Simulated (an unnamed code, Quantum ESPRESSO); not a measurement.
# Mode couplings of BaBi3 (Pm-3m) in a second program, part 4 of 4

Each step names its level of theory.

So far, highest frequency, solved or plainly interpolated (cm⁻¹): step 3 (matrix elements on the k mesh: PseudoDojo files, cutoff …) 113. The relaxed cell has a = 5.055 Å (conventional setting).

## (5) Second program, linear response: Fermi–Dirac smearing of 0.1 eV

Level of this step: DFT PBEsol, scalar-relativistic, plane waves, PseudoDojo norm-conserving pseudopotentials (Quantum ESPRESSO).

ph.x gives each mode's frequency and linewidth; λ of a mode follows from Gaussian double-delta sums over the k mesh, here at four widths.

ph.in reads:

```
phonons and couplings
&INPUTPH
  prefix          = 'x'
  outdir          = './tmp'
  tr2_ph          = 1.0d-15
  fildyn          = 'x.dyn'
  fildvscf        = 'dvscf'
  ldisp           = .true.
  nq1             = 2
  nq2             = 2
  nq3             = 2
  electron_phonon = 'simple'
  el_ph_ngauss    = 0
  el_ph_sigma     = 0.00734986
  el_ph_nsigma    = 4
  alpha_mix(1)    = 0.5
  amass(1)        = 137.327
  amass(2)        = 208.9804
/
```

Run with:

```bash
$ OMP_NUM_THREADS=1 mpirun -n 8 ph.x -nk 8 -in ph.in > ph.x.log
```

What it wrote:

```text
[banner, memory and clock lines left out]
Program PHONON v.7.5

     ./tmp/x.save/

     IMPORTANT: XC functional enforced from input :
     Exchange-correlation= PBESOL
                           (   1   4  10   8   0   0   0)
     Any further DFT definition will be discarded
     Please, verify this is what you really want

     G-vector sticks info

     Reading collected, re-writing distributed wavefunctions in ./tmp/

     Dynamical matrices for ( 2, 2, 2)  uniform grid of q-points
     (   4 q-points):
       N         xq(1)         xq(2)         xq(3)
       1   0.000000000   0.000000000   0.000000000
       2   0.000000000   0.000000000  -0.500000000
       3   0.000000000  -0.500000000  -0.500000000
       4  -0.500000000  -0.500000000  -0.500000000

     Number and degeneracy of irreps per q-point
       N         xq(1)         xq(2)         xq(3)   N irreps
       1   0.000000000   0.000000000   0.000000000       4
        3   3   3   3
       2   0.000000000   0.000000000  -0.500000000       8
        1   1   2   2   1   1   2   2
       3   0.000000000  -0.500000000  -0.500000000       9
        1   1   1   1   2   1   1   2   2
       4  -0.500000000  -0.500000000  -0.500000000       5
        1   2   3   3   3

     Saving dvscf to file. Distribute only q points, not irreducible representations.

     Calculation of q =    0.0000000   0.0000000   0.0000000

     phonons and couplings

     bravais-lattice index     =            1
     lattice parameter (alat)  =       9.5525  a.u.
     unit-cell volume          =     871.6804 (a.u.)^3
     number of atoms/cell      =            4
     number of atomic types    =            2
     kinetic-energy cut-off    =      66.0000  Ry
     charge density cut-off    =     264.0000  Ry
     convergence threshold     =      1.0E-15
     beta                      =       0.5000
     number of iterations used =            4
     Exchange-correlation= PBESOL
                           (   1   4  10   8   0   0   0)

     celldm(1)=    9.55255  celldm(2)=    0.00000  celldm(3)=    0.00000
     celldm(4)=    0.00000  celldm(5)=    0.00000  celldm(6)=    0.00000

     crystal axes: (cart. coord. in units of alat)
               a(1) = (  1.0000  0.0000  0.0000 )
               a(2) = (  0.0000  1.0000  0.0000 )
               a(3) = (  0.0000  0.0000  1.0000 )

     reciprocal axes: (cart. coord. in units 2 pi/alat)
               b(1) = (  1.0000  0.0000  0.0000 )
               b(2) = (  0.0000  1.0000  0.0000 )
               b(3) = (  0.0000  0.0000  1.0000 )

     Atoms inside the unit cell:

     Cartesian axes

     site n.  atom      mass           positions (alat units)
        1  Ba    137.3270   tau(    1) = (    0.00000    0.00000    0.00000  )
        2  Bi    208.9804   tau(    2) = (    0.00000    0.50000    0.50000  )
        3  Bi    208.9804   tau(    3) = (    0.50000    0.00000    0.50000  )
        4  Bi    208.9804   tau(    4) = (    0.50000    0.50000    0.00000  )

     Computing dynamical matrix for
                    q = (   0.0000000   0.0000000   0.0000000 )

     49 Sym.Ops. (with q -> -q+G )

     G cutoff =  610.2143  (  63077 G-vectors)     FFT grid: ( 50, 50, 50)

     number of k points=    10  Fermi-Dirac smearing, width (Ry)=  0.0073

     PseudoPot. # 1 for Ba read from file:
     ./pseudo/Ba.upf
     Pseudo is Norm-conserving + core correction, Zval = 10.0
     Using radial grid of 1936 points,  6 beta functions with:
                l(1) =   0
                l(2) =   0
                l(3) =   1
                l(4) =   1
                l(5) =   2
                l(6) =   2

     PseudoPot. # 2 for Bi read from file:
     ./pseudo/Bi.upf
     Pseudo is Norm-conserving + core correction, Zval = 15.0
     Using radial grid of 1472 points,  6 beta functions with:
                l(1) =   0
                l(2) =   0
                l(3) =   1
                l(4) =   1
[...]
Mode symmetry, O_h (m-3m)  point group:

     Atomic displacements:
     There are    4 irreducible representations

     Representation     1      3 modes -  To be done

     Representation     2      3 modes -  To be done

     Representation     3      3 modes -  To be done

     Representation     4      3 modes -  To be done

     Alpha used in Ewald sum =   2.4000

     Representation #   1 modes #   1   2   3

     Self-consistent Calculation

     Pert. #  1: Fermi energy shift (Ry) =    -1.7233E-26     3.1347E-38
     Pert. #  2: Fermi energy shift (Ry) =    -1.5079E-26     1.5673E-38
     Pert. #  3: Fermi energy shift (Ry) =     5.1699E-26     3.1347E-38

      thresh= 1.000E-02 alpha_mix =  0.500 |ddv_scf|^2 =  2.661E-06

     Pert. #  1: Fermi energy shift (Ry) =     2.4126E-25     1.3224E-38
     Pert. #  2: Fermi energy shift (Ry) =    -1.8956E-25     3.7959E-39
     Pert. #  3: Fermi energy shift (Ry) =     6.8932E-26    -2.4489E-39

      thresh= 1.631E-04 alpha_mix =  0.500 |ddv_scf|^2 =  7.617E-07

     Pert. #  1: Fermi energy shift (Ry) =    -8.2718E-25     4.8979E-40
     Pert. #  2: Fermi energy shift (Ry) =     1.1029E-24     2.4489E-40
     Pert. #  3: Fermi energy shift (Ry) =    -1.9301E-24    -1.2245E-39

      thresh= 8.727E-05 alpha_mix =  0.500 |ddv_scf|^2 =  4.792E-10

     Pert. #  1: Fermi energy shift (Ry) =     1.7233E-26    -4.5918E-41
[...]
8.3384  11.7187  11.7187  11.7187  13.1679  13.1679  13.7365  13.9081
    13.9081  13.9081  14.5188  14.5188  14.5188  17.9227  19.9484  19.9484
    19.9484  20.3428  22.2953

     the Fermi energy is    11.3326 ev

     Writing config to output data dir ./tmp/_ph0/x.q_4/x.save/ :
     XML data file

     phonons and couplings

     bravais-lattice index     =            1
     lattice parameter (alat)  =       9.5525  a.u.
     unit-cell volume          =     871.6804 (a.u.)^3
     number of atoms/cell      =            4
     number of atomic types    =            2
     kinetic-energy cut-off    =      66.0000  Ry
     charge density cut-off    =     264.0000  Ry
     convergence threshold     =      1.0E-15
     beta                      =       0.5000
     number of iterations used =            4
     Exchange-correlation= PBESOL
                           (   1   4  10   8   0   0   0)

     celldm(1)=    9.55255  celldm(2)=    0.00000  celldm(3)=    0.00000
     celldm(4)=    0.00000  celldm(5)=    0.00000  celldm(6)=    0.00000

     crystal axes: (cart. coord. in units of alat)
               a(1) = (  1.0000  0.0000  0.0000 )
               a(2) = (  0.0000  1.0000  0.0000 )
               a(3) = (  0.0000  0.0000  1.0000 )

     reciprocal axes: (cart. coord. in units 2 pi/alat)
               b(1) = (  1.0000  0.0000  0.0000 )
               b(2) = (  0.0000  1.0000  0.0000 )
               b(3) = (  0.0000  0.0000  1.0000 )

     Atoms inside the unit cell:

     Cartesian axes

     site n.  atom      mass           positions (alat units)
        1  Ba    137.3270   tau(    1) = (    0.00000    0.00000    0.00000  )
        2  Bi    208.9804   tau(    2) = (    0.00000    0.50000    0.50000  )
        3  Bi    208.9804   tau(    3) = (    0.50000    0.00000    0.50000  )
        4  Bi    208.9804   tau(    4) = (    0.50000    0.50000    0.00000  )

     Computing dynamical matrix for
                    q = (  -0.5000000  -0.5000000  -0.5000000 )

     49 Sym.Ops. (with q -> -q+G )

     G cutoff =  610.2143  (  63077 G-vectors)     FFT grid: ( 50, 50, 50)

     number of k points=    20  Fermi-Dirac smearing, width (Ry)=  0.0073

     PseudoPot. # 1 for Ba read from file:
     ./pseudo/Ba.upf
     Pseudo is Norm-conserving + core correction, Zval = 10.0
     Using radial grid of 1936 points,  6 beta functions with:
[...]
PseudoPot. # 2 for Bi read from file:
     ./pseudo/Bi.upf
     Pseudo is Norm-conserving + core correction, Zval = 15.0
     Using radial grid of 1472 points,  6 beta functions with:
[...]
l(2) =   0
                l(3) =   1
                l(4) =   1
                l(5) =   2
                l(6) =   2

     Mode symmetry, O_h (m-3m)  point group:

     Atomic displacements:
     There are    5 irreducible representations

     Representation     1      1 modes -  To be done

     Representation     2      2 modes -  To be done

     Representation     3      3 modes -  To be done

     Representation     4      3 modes -  To be done

     Representation     5      3 modes -  To be done

     Alpha used in Ewald sum =   2.4000

     Representation #   1 mode #   1

     Self-consistent Calculation

[...]
End of self-consistent calculation

     Convergence has been achieved

     Representation #   2 modes #   2   3

     Self-consistent Calculation

[...]
End of self-consistent calculation

     Convergence has been achieved

     Representation #   3 modes #   4   5   6

     Self-consistent Calculation

[...]
End of self-consistent calculation

     Convergence has been achieved

     Representation #   4 modes #   7   8   9

     Self-consistent Calculation

[...]
End of self-consistent calculation

     Convergence has been achieved

     Representation #   5 modes #  10  11  12

     Self-consistent Calculation

[...]
thresh= 6.894E-06 alpha_mix =  0.500 |ddv_scf|^2 =  2.733E-10

      thresh= 1.653E-06 alpha_mix =  0.500 |ddv_scf|^2 =  4.446E-12

      thresh= 2.108E-07 alpha_mix =  0.500 |ddv_scf|^2 =  4.071E-14

      thresh= 2.018E-08 alpha_mix =  0.500 |ddv_scf|^2 =  4.941E-15

      thresh= 7.029E-09 alpha_mix =  0.500 |ddv_scf|^2 =  2.939E-17

     End of self-consistent calculation

     Convergence has been achieved

     Number of q in the star =    1
     List of q in the star:
          1  -0.500000000  -0.500000000  -0.500000000

     Diagonalizing the dynamical matrix

     q = (   -0.500000000  -0.500000000  -0.500000000 )

 **************************************************************************
[...]
freq (    8) =       2.074766 [THz] =      69.206760 [cm-1]
     freq (    9) =       2.209329 [THz] =      73.695268 [cm-1]
     freq (   10) =       3.442761 [THz] =     114.838130 [cm-1]
     freq (   11) =       3.442761 [THz] =     114.838130 [cm-1]
     freq (   12) =       3.442761 [THz] =     114.838130 [cm-1]
 **************************************************************************

     Mode symmetry, O_h (m-3m)  point group:

     freq (   1-   2) =         24.1  [cm-1]   --> E_u  G_12' G_3-
     freq (   3-   5) =         35.8  [cm-1]   --> T_1u G_15  G_4-
     freq (   6-   8) =         69.2  [cm-1]   --> T_2u G_25  G_5-
     freq (   9-   9) =         73.7  [cm-1]   --> A_2u G_2'  G_2-
     freq (  10-  12) =        114.8  [cm-1]   --> T_1u G_15  G_4-

     Gaussian Broadening:   0.007 Ry, ngauss=   0
     DOS = 14.630715 states/spin/Ry/Unit Cell at Ef= 11.426390 eV
     double delta at Ef =  0.000000
[...]
Gaussian Broadening:   0.015 Ry, ngauss=   0
     DOS =  7.979304 states/spin/Ry/Unit Cell at Ef= 11.347797 eV
     double delta at Ef =  0.090804
[...]
Gaussian Broadening:   0.022 Ry, ngauss=   0
     DOS =  9.257735 states/spin/Ry/Unit Cell at Ef= 11.309150 eV
     double delta at Ef = 23.578278
[...]
Gaussian Broadening:   0.029 Ry, ngauss=   0
     DOS = 11.003046 states/spin/Ry/Unit Cell at Ef= 11.307588 eV
     double delta at Ef =100.732305
[...]
lambda(    8)=  0.0060   gamma=    0.27 GHz
     lambda(    9)=  0.0354   gamma=    1.81 GHz
     lambda(   10)=  0.0057   gamma=    0.72 GHz
     lambda(   11)=  0.0057   gamma=    0.72 GHz
     lambda(   12)=  0.0057   gamma=    0.72 GHz
```

This step gave:

```yaml
highest_frequency_solved_or_plainly_interpolated: 114.8 cm⁻¹
omega_log_against_width: 7.512, 7.589, 7.16, 6.506 meV, at widths 0.1 to 0.4 eV
```

As ph.x prints them, no sum rule imposed; at the zone centre the sum is no linewidth. Double-delta sums, the first 40 of 48 rows:

```
 q1   q2   q3  star  mode  omega (meV)  lambda_q, sigma 0.1 eV  lambda_q, sigma 0.2 eV  lambda_q, sigma 0.3 eV  lambda_q, sigma 0.4 eV  half width at sigma 0.2 (meV)
  0    0    0     1     1      -0.4968                       0                       0                       0                       0                              0
  0    0    0     1     2      -0.4968                       0                       0                       0                       0                              0
  0    0    0     1     3      -0.4968                       0                       0                       0                       0                              0
  0    0    0     1     4        5.956                  0.7443                  0.3728                  0.2168                  0.1526                        0.02436
  0    0    0     1     5        5.956                  0.7443                  0.3728                  0.2168                  0.1526                        0.02436
  0    0    0     1     6        5.956                  0.7443                  0.3728                  0.2168                  0.1526                        0.02436
  0    0    0     1     7        8.901                  0.0129                  0.0065                  0.0039                  0.0037                        9.51e-4
  0    0    0     1     8        8.901                  0.0129                  0.0065                  0.0039                  0.0037                        9.51e-4
  0    0    0     1     9        8.901                  0.0129                  0.0065                  0.0039                  0.0037                        9.51e-4
  0    0    0     1    10        14.08                  0.0298                   0.015                  0.0088                  0.0066                       0.005459
  0    0    0     1    11        14.08                  0.0298                   0.015                  0.0088                  0.0066                       0.005459
  0    0    0     1    12        14.08                  0.0298                   0.015                  0.0088                  0.0066                       0.005459
  0    0  0.5     3     1        4.085                       0                 3.00e-4                   0.031                  0.0936                              0
  0    0  0.5     3     2        4.085                       0                 3.00e-4                   0.031                  0.0936                              0
  0    0  0.5     3     3        5.501                  0.7434                  0.3515                  0.2253                  0.1833                         0.0196
  0    0  0.5     3     4        6.349                  0.0945                  0.0474                   0.029                  0.0226                       0.003515
  0    0  0.5     3     5        6.349                  0.0945                  0.0474                   0.029                  0.0226                       0.003515
  0    0  0.5     3     6        8.536                  0.1258                  0.0631                  0.0435                  0.0497                       0.008478
  0    0  0.5     3     7        8.536                  0.1258                  0.0631                  0.0435                  0.0497                       0.008478
  0    0  0.5     3     8        9.297                  0.1614                  0.0929                  0.0807                  0.0869                        0.01481
  0    0  0.5     3     9        9.327                  0.2491                  0.1076                  0.0616                  0.0496                        0.01725
  0    0  0.5     3    10        10.77                  0.1486                  0.0746                  0.0614                  0.0656                        0.01596
  0    0  0.5     3    11        13.34                  0.0521                  0.0261                  0.0183                  0.0176                       0.008561
  0    0  0.5     3    12        13.34                  0.0521                  0.0261                  0.0183                  0.0176                       0.008561
  0  0.5  0.5     3     1        1.365                       0                       0                       0                       0                        2.89e-4
  0  0.5  0.5     3     2        5.674                       0                 4.00e-4                   0.027                  0.0506                        4.14e-5
  0  0.5  0.5     3     3        5.812                  0.2233                  0.1005                  0.0629                  0.0552                       0.006245
  0  0.5  0.5     3     4        5.812                  0.2233                  0.1005                  0.0629                  0.0552                       0.006245
  0  0.5  0.5     3     5        8.001                  0.2856                  0.1634                  0.1155                  0.1169                        0.01927
  0  0.5  0.5     3     6        8.359                       0                       0                  0.0046                  0.0185                              0
  0  0.5  0.5     3     7        8.359                       0                       0                  0.0046                  0.0185                              0
  0  0.5  0.5     3     8        8.492                  0.1409                  0.0707                  0.0509                  0.0494                       0.009388
  0  0.5  0.5     3     9        9.441                  0.3003                  0.1699                  0.1068                  0.0876                        0.02792
  0  0.5  0.5     3    10        10.49                       0                       0                 1.00e-4                  0.0014                              0
  0  0.5  0.5     3    11        14.13                  0.0318                  0.0154                  0.0094                   0.008                       0.005666
  0  0.5  0.5     3    12        14.13                  0.0318                  0.0154                  0.0094                   0.008                       0.005666
0.5  0.5  0.5     1     1        2.987                       0                 3.00e-4                  0.0488                  0.1532                              0
0.5  0.5  0.5     1     2        2.987                       0                 3.00e-4                  0.0488                  0.1532                              0
0.5  0.5  0.5     1     3        4.438                       0                 1.00e-4                  0.0128                  0.0493                              0
0.5  0.5  0.5     1     4        4.438                       0                 1.00e-4                  0.0128                  0.0493                              0
```

Mean over the q mesh without its centre; few wavevectors enter, so none of the widths can be taken as converged. Coupling constant λ, lambda against Gaussian width:

```
Gaussian width (eV)  coupling constant λ, lambda
              0.100                         1.32
              0.200                        0.659
              0.300                        0.505
              0.400                        0.599
```

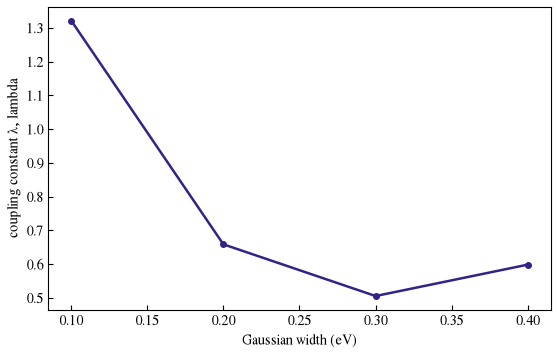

Coupling constant λ, lambda against Gaussian width.

λ runs from 1.32 at 0.1 eV to 0.599 at 0.4 eV.

## (6) What came out

```json
{
  "phonon run of the rows without a label of their own": "PBEsol, q 2×2×2, k 4×4×4",
  "coupling λ by Gaussian sums at 0.2 eV, the unnamed code, PseudoDojo, cutoff 898 eV, q 2×2×2, k 4×4×4": "0.694",
  "coupling λ by Gaussian sums at 0.2 eV, Quantum ESPRESSO, PseudoDojo, cutoff 898 eV, q 2×2×2, k 4×4×4": "0.659"
}
```

In words: ph.x sets λ to zero for modes under 20 cm⁻¹, so its total leaves out the softest modes of this crystal and is too low. Under gradient-corrected functionals ph.x can misplace modes where the density is low; no frozen-phonon run checks these frequencies. With the same potentials, cutoff and meshes the two programs' mean λ differ by at most 56 % over the four widths. In the last run that gave them, λ from the Gaussian sums still varies by a factor of 2.6 between widths of 0.1 and 0.4 eV; these sums hold few wavevectors and leave out the zone centre. Spin–orbit coupling, left out here, matters for Bi.

[Logs are printed without paths, hosts, clocks, repeated set-up lines and the standing remarks that a program may print on its own settings, such as how far it seeks lower states.]

[Hosts, paths, dates, database ids (printed as entryN), source tags and the programs' standing remarks are cut or masked in the printed files.]
